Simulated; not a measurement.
# SnO2 (P4_2/mnm):Br_O, thermodynamic levels from a 72-atom cell

Aim: at which Fermi levels does Br_O in SnO2 (P4_2/mnm) change its charge? The model is a cell of 72 host atoms with 1 O taken out and 1 Br put in.

Calculated with an electronic-structure code; place-levels on PBEsol runs: charge-transition levels and formation energies with image-charge correction and potential alignment at the atomic sites; PAW set soft_1.

Experimental background.

“Tunable Transparent Conductors Based on SnO2: Theoretical and Experimental Studies of Codoping” (2024, pmc:11656248) quotes from earlier work for SnO2, rutile (undoped SnO2, value from earlier experiment): band gap (band gap of undoped SnO2, quoted experimental value) about 3.6 eV [Literature value quoted in passing in the theory part as a benchmark; sample form …].

### Step 1. The structure

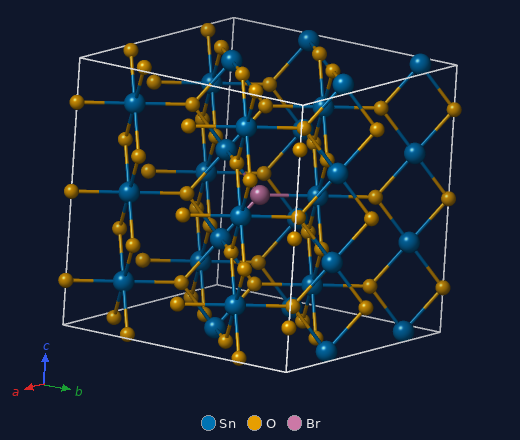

Start, viewed from a free direction; tin blue, oxygen orange, bromine pink. Bonds to atoms that aren't drawn are left out. Some periodic images of atoms are drawn too.

The cell holds 72 atoms: 24 Sn, 47 O and 1 Br. Its edges and angles: a = 9.537 Å, b = 9.538 Å, c = 9.634 Å, α = 90.0°, β = 90.0°, γ = 90.0°. It derives from SnO2 (space group P4_2/mnm). Nearest the centre at fractional (0.403, 0.597, 0.500): Br28 at 0.00 Å, Sn25 at 2.07 Å, Sn68 at 2.07 Å, Sn62 at 2.07 Å, O47 at 2.61 Å, O69 at 2.92 Å, O63 at 2.92 Å, O33 at 2.92 Å.

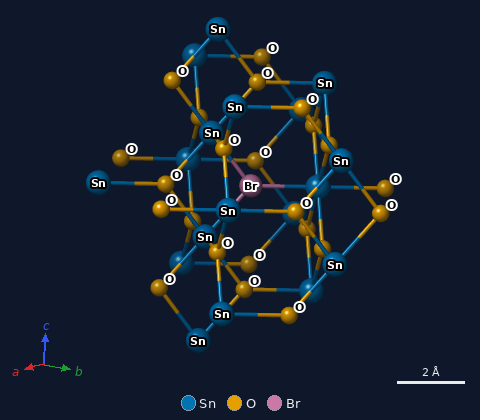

The atoms within 5 Å of the centre.

Coordinates:

```xyz
72
Lattice="9.5366 0.0000 0.0000 0.0000 9.5379 0.0000 0.0000 0.0000 9.6341" Properties=species:S:1:pos:R:3 pbc="T T T"
Sn    2.3841    2.3845    1.6057
Sn    0.0000    0.0000    0.0000
O     1.4603    1.4609    0.0000
O     3.8444    0.9235    1.6057
O     0.9239    3.8454    1.6057
O     3.3080    3.3080    0.0000
Sn    2.3841    2.3845    4.8171
Sn    0.0000    0.0000    3.2114
O     1.4603    1.4609    3.2114
O     3.8444    0.9235    4.8171
O     0.9239    3.8454    4.8171
O     3.3080    3.3080    3.2114
Sn    2.3841    2.3845    8.0284
Sn    0.0000    0.0000    6.4228
O     1.4603    1.4609    6.4228
O     3.8444    0.9235    8.0284
O     0.9239    3.8454    8.0284
O     3.3080    3.3080    6.4228
Sn    2.3841    7.1534    1.6057
Sn    0.0000    4.7689    0.0000
O     1.4603    6.2299    0.0000
O     3.8444    5.6925    1.6057
O     0.9239    8.6143    1.6057
O     3.3080    8.0770    0.0000
Sn    2.3841    7.1534    4.8171
Sn    0.0000    4.7689    3.2114
O     1.4603    6.2299    3.2114
Br    3.8444    5.6925    4.8171
O     0.9239    8.6143    4.8171
O     3.3080    8.0770    3.2114
Sn    2.3841    7.1534    8.0284
Sn    0.0000    4.7689    6.4228
O     1.4603    6.2299    6.4228
O     3.8444    5.6925    8.0284
O     0.9239    8.6143    8.0284
O     3.3080    8.0770    6.4228
Sn    7.1524    2.3845    1.6057
Sn    4.7683    0.0000    0.0000
O     6.2286    1.4609    0.0000
O     8.6127    0.9235    1.6057
O     5.6921    3.8454    1.6057
O     8.0763    3.3080    0.0000
Sn    7.1524    2.3845    4.8171
Sn    4.7683    0.0000    3.2114
O     6.2286    1.4609    3.2114
O     8.6127    0.9235    4.8171
O     5.6921    3.8454    4.8171
O     8.0763    3.3080    3.2114
Sn    7.1524    2.3845    8.0284
Sn    4.7683    0.0000    6.4228
O     6.2286    1.4609    6.4228
O     8.6127    0.9235    8.0284
O     5.6921    3.8454    8.0284
O     8.0763    3.3080    6.4228
Sn    7.1524    7.1534    1.6057
Sn    4.7683    4.7689    0.0000
O     6.2286    6.2299    0.0000
O     8.6127    5.6925    1.6057
O     5.6921    8.6143    1.6057
O     8.0763    8.0770    0.0000
Sn    7.1524    7.1534    4.8171
Sn    4.7683    4.7689    3.2114
O     6.2286    6.2299    3.2114
O     8.6127    5.6925    4.8171
O     5.6921    8.6143    4.8171
O     8.0763    8.0770    3.2114
Sn    7.1524    7.1534    8.0284
Sn    4.7683    4.7689    6.4228
O     6.2286    6.2299    6.4228
O     8.6127    5.6925    8.0284
O     5.6921    8.6143    8.0284
O     8.0763    8.0770    6.4228
```

Screening for the image-charge correction: ε∞ = (4.60, 4.60, 4.91), ε0 = (13.48, 13.48, 10.41), from a response run on this crystal (DFPT, PBEsol) at that run's own cell.

The cell's shortest repeat is 9.5 Å.

### Step 2. The runs of each charge state

A transition level is the Fermi level at which two charge states cost the same, so each charge needs its own total energy, at its own relaxed structure.

Each atom starts 0.05 Å or so off its site in a random direction: a symmetric start keeps its symmetry, and would miss off-centre moves and Jahn–Teller distortions. Forces are taken at one point at (¼, ¼, ¼). The cell holds 1 electron fewer than the neutral one, with a uniform background that keeps it neutral on the whole.

The sampling was tested on the host first: at the k-points planned (1x1x1 shifted 0.25 0.25 0.25) its energy lies 0.000 eV an atom from the dense-mesh value, under the bound of 0.02 eV set for this test; that bounds the host's error, not the defect's.

One of the inputs; charge, spin and start change from state to state.

qp1.relax/input.yaml reads:

```yaml
crystal:
  lattice:
    - [4.76829321, 0.0, 0.0]
    - [0.0, 4.76893569, 0.0]
    - [0.0, 0.0, 3.21137958]
  atoms:
    - { symbol: Sn, position: [0.5, 0.5, 0.5] }
    - { symbol: Sn, position: [0.0, 0.0, 0.0] }
    - { symbol: O, position: [0.3062512, 0.30634092, 0.0] }
    - { symbol: O, position: [0.8062512, 0.19365908, 0.5] }
    - { symbol: O, position: [0.1937488, 0.80634092, 0.5] }
    - { symbol: O, position: [0.6937488, 0.69365908, 0.0] }
  supercell: [2, 2, 3]
  defects: [{ substitution: { at: 27, symbol: Br } }]
total_charge: 1
basis:
  ecutwfc: 420
  xc_grid: 2
hamiltonian:
  xc: pbesol
  pseudopotentials: { kind: paw, paw: { folder: soft_1 }, xc_functional: pbe }
kpoints:
  mp_grid: { grid: [1, 1, 1], shift: [0.25, 0.25, 0.25] }
scf:
  occupations: { method: fixed }
  max_iter: 60
output:
  forces: true
  charged_corrections: { epsilon: [4.6, 4.6, 4.91], static_epsilon: [13.48, 13.48, 10.41] }
relax:
  f_tol: 0.02
  max_steps: 80
  random_displacement: { amplitude: 0.05, seed: 1448 }
checkpoint:
  write: "../qp1.relax.run"
  compress: false
  write_wavefunctions: true
  write_every: 100000
```

Launch:

```sh
> dft run input.yaml --threads 4 --pin off --max-ram 7536MiB --backend cpu --events-out ev --progress --plain --runs-dir out
```

Defect states can disperse in a cell of this size, so the energy is taken again at a 2×2×2 shifted mesh, on the relaxed structure.

The run of this state that the levels use, under PBEsol:

qp1.point/input.yaml reads:

```yaml
crystal:
  checkpoint: "../qp1.relax.run"
  host: checkpoint
total_charge: 1
basis:
  ecutwfc: 420
  xc_grid: 2
hamiltonian:
  xc: pbesol
  pseudopotentials: { kind: paw, paw: { folder: soft_1 }, xc_functional: pbe }
kpoints:
  mp_grid: { grid: [2, 2, 2], shift: [0.5, 0.5, 0.5] }
scf:
  occupations: { method: fermi_dirac, width: 0.01 }
  max_iter: 60
output:
  forces: true
  eigenvalues: true
  charged_corrections:
    epsilon: [4.6, 4.6, 4.91]
    static_epsilon: [13.48, 13.48, 10.41]
    defect_position: [0.403126, 0.59683, 0.5]
  eigenstates: { localisation: true }
  populations: true
  band_densities: [{ bands: [v1, v1] }, { bands: [c1, c1] }]
  write_density: true
  write_potential: true
  volumetric_format: npy
checkpoint:
  read: "../qp1.relax.run"
  write: "../qp1.point.run"
  compress: false
  write_wavefunctions: false
  write_every: 100000
```

Relaxations under PBEsol at one point at (¼, ¼, ¼); times on 4 threads of Intel Xeon Platinum 8223CL at 3.00GHz (Skylake/Cascade Lake), shared host:

```tsv
charge	moment (μB)	occupations	outcome	steps	largest displacement against the far atoms (Å)	time
0	1	fixed	converged	8	0.51	2.9 min
+1	0	fixed	converged	8	0.53	93 s
```

Single points under PBEsol at a 2×2×2 shifted mesh; times on 4 threads of Intel Xeon Platinum 8223CL at 3.00GHz (Skylake/Cascade Lake), shared host:

```tsv
charge	moment (μB)	occupations	outcome	time
0	1	fermi-dirac	converged	3.3 min
+1	0	fermi-dirac	converged	85 s
```

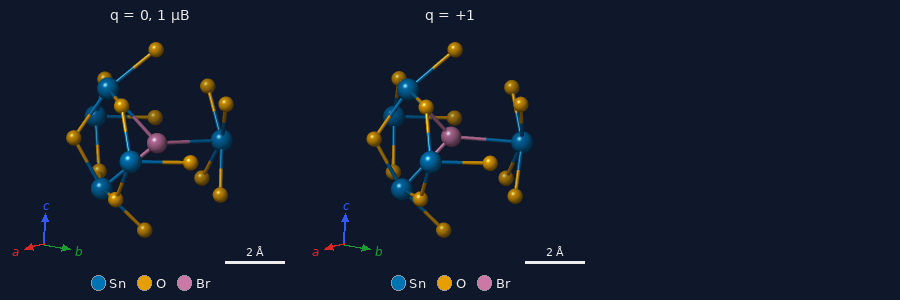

The structures near the centre after relaxation with PBEsol, by charge.

Distances (Å) from Br28 to the nearest atoms after relaxation with PBEsol:

```tsv
charge	moment (μB)	1.	2.	3.	4.	5.	6.
0	1	Sn 2.43	Sn 2.50	Sn 2.50	O 2.78	O 2.78	O 2.79
+1	0	Sn 2.44	Sn 2.50	Sn 2.50	O 2.77	O 2.77	O 2.78
```

### Step 3. place-levels, PBEsol

A charged cell interacts with its images and the background, and its potential has another zero than the host's. place-levels removes the first by a point-charge model, screened by the static dielectric constant since the ions have relaxed around the charge, and the second by comparing potentials at atoms far from the defect.

The host is a run of the defect-free crystal in the same cutoffs, grids and k-points, so that basis and sampling errors cancel in part in the differences. The host is run in a cell of 6 atoms on a matching mesh. Its band edges are searched through the zone by a band path, so the gap is smaller than, or equal to, that on the mesh. Chemical potentials are energies per atom of O (O2 molecule) and Br (solid Br2 (Cmce)), run with the same functional and cutoff.

levels.point.yaml reads:

```yaml
host:
  run: host.point.run
states: [q0_M1.point.run, qp1.point.run]
geometry_from:
  q0_M1.point.run: q0_M1.relax.run
  qp1.point.run: qp1.relax.run
  host.point.run: host.relax.run
chemical_potentials:
  O:
    energy: -558.291301
    dataset: <sha256 of the dataset>
  Br:
    energy: -2736.484622
    dataset: "<sha256 of the dataset>"
epsilon: [4.6, 4.6, 4.91]
static_epsilon: [13.48, 13.48, 10.41]
vertical:
  - { from: qp1.point.run, to: qp1.point_neutral.run }
```

Launch:

```sh
> dft place-levels levels.point.yaml -- --threads 4 --pin off --max-ram 7536MiB
```

Numbers of over 12 decimals in the logs are rounded to 6 here.

What it wrote:

```text
[... repeated set-up lines and file paths are left out, and long positions are rounded to six places ...]
(+1/0) 0.932 eV above the valence edge (+1.908 eV without the band-filling correction), in the conduction band
formation energy of charge +1: +3.487 eV with the Fermi level at the valence edge
formation energy of charge 0: +4.419 eV with the Fermi level at the valence edge
vertical +1 to 0: no energy, since no alignment is typed
  the change from vertical[0].from (qp1.point.run) to vertical[0].to (qp1.point_neutral.run): by its potential at epsilon [4.6, 4.6, 4.91] it stands at 0.263 0.557 0.501, with an rms radius of about 7.0 Å (4.2 4.1 3.9 Å across the planes of the cell's [...]
  edges by pbesol, gap 0.924 eV; the host is sampled to repeats of 26.98 Å
  the defect's cells are sampled to repeats of 26.98 Å, like sampling
  charge +1: -171902.6994 eV with its correction of +0.387 eV, at epsilon [13.48, 13.48, 10.41], aligned at sites: +0.2159 eV, mean over 39 atomic sites at or beyond 4.77 Å from the defect at [0.4031, 0.5968, 0.5000], with +0.000000 for the charge's moments [...]
  charge 0: +0.000 eV for its dipole among its images, +0.000 omitted
  of states[1] (qp1.point.run): it parts from the run at its places by a charge that spreads by about 4.2 Å along one vector (1.7 Å or more is wide), by its potential at epsilon [4.6, 4.6, 4.91], taken for that of held ions (one typed too small widens it), [...]
  of states[0] (q0_M1.point.run): a band-filling correction moves a carrier to the host's band edge, which changes its energy by -0.976 eV; its displacements don't fall off away from the defect: farther atoms stand 0.072 Å off the host's places. [...]
  of vertical[0].from (qp1.point.run): its displacements don't fall off away from the defect: farther atoms stand 0.07 Å off the host's places. [...]
  of vertical[0].to (qp1.point_neutral.run): its displacements don't fall off away from the defect: farther atoms stand 0.07 Å off the host's places. [...]
```

Run time: 0.26 s. Hardware: 4 threads of Intel Xeon Platinum 8223CL at 3.00GHz (Skylake/Cascade Lake), shared host.

Under PBEsol the gap is 0.92 eV, (+1/0) 0.93 (outside the gap) (with band filling) eV.

Levels between the charges placed, in eV above the valence top:

```tsv
	gap (eV)	(+1/0)
PBEsol	0.92	0.93
```

Corrections by state:

```tsv
charge	moment (μB)	image terms and alignment (eV)	band filling (eV)	ε used	over the lowest of its charge, as the program ranks them, band filling apart (eV)
+1	0.0	0.387	-	principal values (10.41, 13.48, 13.48)	0.000
0	1.0	0.000	-0.976	-	0.000
```

The charged structures listed were also run neutral, and place-levels reads from each pair, by the potential or the spins, how wide the charge is by which they differ; that can be the carrier of either run.

```tsv
charge	rms radius (Å)	spread where it is widest against the cell (Å)	wide from (Å)	reading
+1	7.0	4.16	1.65	wide
```

The neutral runs of these pairs need not share the spin of the lowest neutral state, and very wide values only mean spread over the cell.

From the program's caveats on the states, each cut to its opening words:

- charge +1: it parts from the run at its places by a charge that spreads by about 4.2 Å along one vector (1.7 Å or more is wide), by its potential at epsilon [4.6, 4.6, [...]
- charge +1: its displacements don't fall off away from the defect: farther atoms stand 0.07 Å off the host's places
- charge 0 (1 μB): a band-filling correction moves a carrier to the host's band edge, which changes its energy by -0.976 eV
- charge 0 (1 μB): its displacements don't fall off away from the defect: farther atoms stand 0.072 Å off the host's places

The host's formation energy from the elements is -1.738 eV per atom; it sets how far the chemical potentials can move.

Limit set by the element alone; other compounds of these elements are not counted. Chemical potentials from the elements' reference states: O 0.00 eV, Sn -5.21 eV, Br 0.00 eV. Formation energies (O-rich), with the Fermi level at the valence top and at the conduction bottom (gap 0.92 eV):

```tsv
charge	at valence top (eV)	at conduction bottom (eV)	correction included (eV)
+1	3.49	4.41	0.39
0	4.42	4.42	-0.98
```

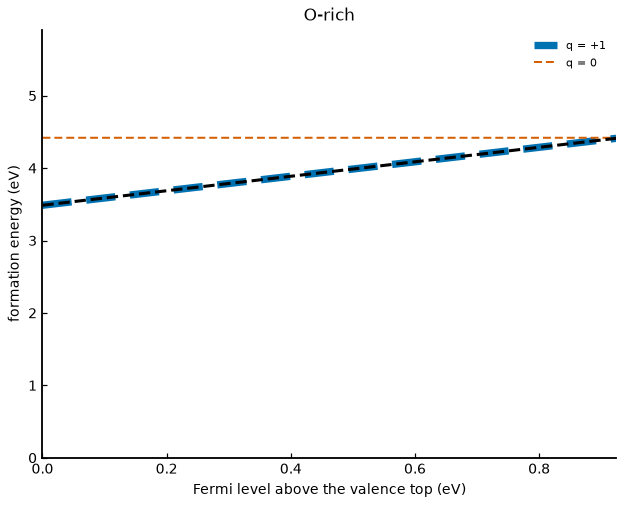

Formation energy against Fermi level; the thick line follows the lowest charge state.

Limit set by the element alone; other compounds of these elements are not counted. Chemical potentials from the elements' reference states: Sn 0.00 eV, O -2.61 eV, Br 0.00 eV. Formation energy by charge state (Sn-rich; gap 0.92 eV):

```tsv
charge	at valence top (eV)	at conduction bottom (eV)	correction included (eV)
+1	0.88	1.80	0.39
0	1.81	1.81	-0.98
```

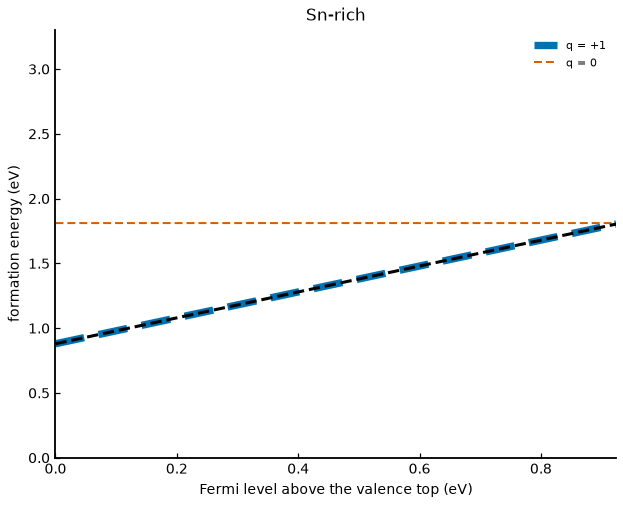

Formation energy against Fermi level; the thick line follows the lowest charge state.

### Step 4. The same at the relaxations' own k-points

The relaxations' own energies give the levels at their sampling, for comparison.

levels.relax_mesh.yaml reads:

```yaml
host:
  run: host.relax.run
states: [q0_M1.relax.run, qp1.relax.run]
chemical_potentials:
  O:
    energy: -558.291301
    dataset: <sha256 of the dataset>
  Br:
    energy: -2736.484622
    dataset: "<sha256 of the dataset>"
```

Launch:

```sh
> dft place-levels levels.relax_mesh.yaml -- --threads 4 --pin off --max-ram 7536MiB
```

What it wrote:

```text
[...]
formation energy of charge +1: +3.489 eV with the Fermi level at the valence edge
formation energy of charge 0: +4.421 eV with the Fermi level at the valence edge
  edges by pbesol, gap 0.924 eV; the host is sampled to repeats of 13.49 Å
[... the lines on each state left out ...]
```

The job ended after 0.1 s (4 threads).

Levels between neighbouring charges, in eV above the valence top:

```tsv
	gap (eV)	(+1/0)
one point at (¼, ¼, ¼)	0.92	0.93
a 2×2×2 shifted mesh	0.92	0.93
```

Going from one point at (¼, ¼, ¼) to a 2×2×2 shifted mesh moves formation energies against the elements by up to 0.00 eV; band-filling terms, which differ between samplings, are in these energies.

### Step 5. place-levels, r2SCAN

r2SCAN on the same structure is run to see how far the result rests on the functional, though not on the errors that semilocal functionals share; the sampling changes too, to one point at (¼, ¼, ¼), so differences hold both changes.

qp1.r2scan/input.yaml reads:

```yaml
crystal:
  checkpoint: "../qp1.relax.run"
  host: checkpoint
total_charge: 1
basis:
  ecutwfc: 500
  xc_grid: 2
hamiltonian:
  xc: r2scan
  pseudopotentials: { kind: paw, paw: { folder: soft_1 } }
kpoints:
  mp_grid: { grid: [1, 1, 1], shift: [0.25, 0.25, 0.25] }
scf:
  occupations: { method: fermi_dirac, width: 0.01 }
  max_iter: 60
output:
  forces: true
  eigenvalues: true
  charged_corrections:
    epsilon: [4.6, 4.6, 4.91]
    static_epsilon: [13.48, 13.48, 10.41]
    defect_position: [0.403126, 0.59683, 0.5]
checkpoint:
  write: "../qp1.r2scan.run"
  compress: false
  write_wavefunctions: false
  write_every: 100000
```

Wall time 30 s (4 threads); peak memory 2.6 GiB.

levels.r2scan.yaml reads:

```yaml
host:
  run: host.r2scan.run
states: [q0_M1.r2scan.run, qp1.r2scan.run]
geometry_from:
  q0_M1.r2scan.run: q0_M1.relax.run
  qp1.r2scan.run: qp1.relax.run
  host.r2scan.run: host.relax.run
chemical_potentials:
  O:
    energy: -565.989614
    dataset: <sha256 of the dataset>
  Br:
    energy: -2792.869391
    dataset: "<sha256 of the dataset>"
```

Launch:

```sh
> dft place-levels levels.r2scan.yaml -- --threads 4 --pin off --max-ram 7536MiB
```

What it wrote:

```text
[...]
formation energy of charge +1: +3.620 eV with the Fermi level at the valence edge
formation energy of charge 0: +5.335 eV with the Fermi level at the valence edge
  edges by r2scan, gap 1.705 eV; the host is sampled to repeats of 13.49 Å
[... the lines on each state left out ...]
```

Run time: 0.18 s. Hardware: 4 threads.

Under r2SCAN the gap is 1.70 eV, (+1/0) 1.71 (outside the gap) (with band filling) eV.

### Step 6. Side by side

Levels between neighbouring charges, in eV above each run's own valence top:

```tsv
	gap (eV)	(+1/0)	CPU time a state at this stage (restarts are quicker than cold starts)
PBEsol, 2×2×2 shifted mesh	0.92	0.93	8.9 min
r2SCAN on PBEsol structures, (¼, ¼, ¼)	1.70	1.71	3.3 min
```

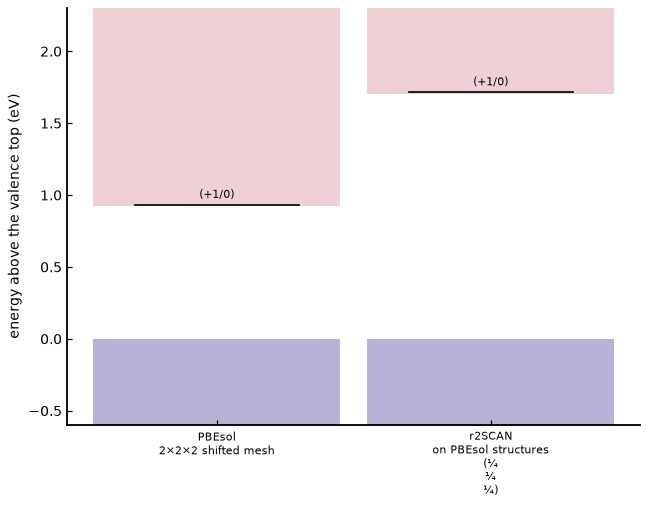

Levels between stable charges at each rung, each against its own band edges (shaded).

### Step 7. Results

| Property | Result |
| --- | --- |
| gap of the host | 0.92 eV (PBEsol) |
| level (plus 1/0) | 0.93 eV above the valence top, past the conduction bottom (1.91 eV above the valence top without the band-filling term) |
| lowest of the charges placed, just above the valence top (0.02 eV) | +1 |
| lowest of the charges placed, just below the conduction bottom (0.02 eV) | +1 |
| lowest formation energy at mid-gap of the charges run, O-rich | 3.95 eV |
| lowest formation energy at mid-gap of the charges run, Sn-rich | 1.34 eV |

**Reading.** Of the charges placed (0 and +1), +1 is the lowest from 0.02 eV above the valence top to 0.02 eV below the conduction bottom, a gap of 0.92 eV. Charges above +1 and below 0 were not placed, so these runs say nothing of levels that involve them. States placed: +1 at 0 μB; 0 at 1 μB. Other spin states or structures, where not listed, weren't placed. The program finds carriers beyond a band edge of the host and adds a band-filling term at charge 0 (-0.98 eV); steps to such a charge show no bound level, and a defect level inside a band would be read the same way. Br is taken at its element; compounds, which aren't counted here, bound the chemical potentials and would shift these formation energies. Going from one point at (¼, ¼, ¼) to a 2×2×2 shifted mesh moves formation energies against the elements by up to 0.00 eV; band-filling terms, which differ between samplings, are in these energies. Keep in mind: PBEsol makes the gap too small and tends to spread out bound carriers; where a gas molecule sets a chemical potential or the host's formation energy, its binding is uncorrected; spin–orbit coupling, which can matter with heavy atoms, is left out.

Calculation against experiment:

| quantity | measured | PBEsol | r2SCAN |
| --- | --- | --- | --- |
| band gap (least gap of the host) (eV) | 3.6 | 0.92 (-2.68 eV) | 1.70 (-1.90 eV) |

Measured values from pmc:11656248 (2024).

Verdict: For the band gap, of the levels listed nearest comes r2SCAN (-1.90 eV) and farthest PBEsol (-2.68 eV). Local and semilocal functionals usually give gaps below the measured ones. Spin-orbit coupling, left out here, can change the gap with such heavy elements. Zero-point and thermal motion shift the measured gap.

[Logs are printed without paths, hosts, clocks, repeated set-up lines and the standing remarks that a program may print on its own settings, such as how far it seeks lower states.]

[Hosts, paths, dates, database ids (printed as entryN), source tags and the programs' standing remarks are cut or masked in the printed files.]

[Where a table of states has a column of steps, it counts the stored structures, which are thinned; the runs took as many ionic steps or more.]

[A defect's name tells the site on which it was built; relaxed atoms can leave that site.]

[For some hosts the program warned that the k-mesh of the response run may be too coarse for force constants and the static dielectric constant; such warnings are not shown here.]
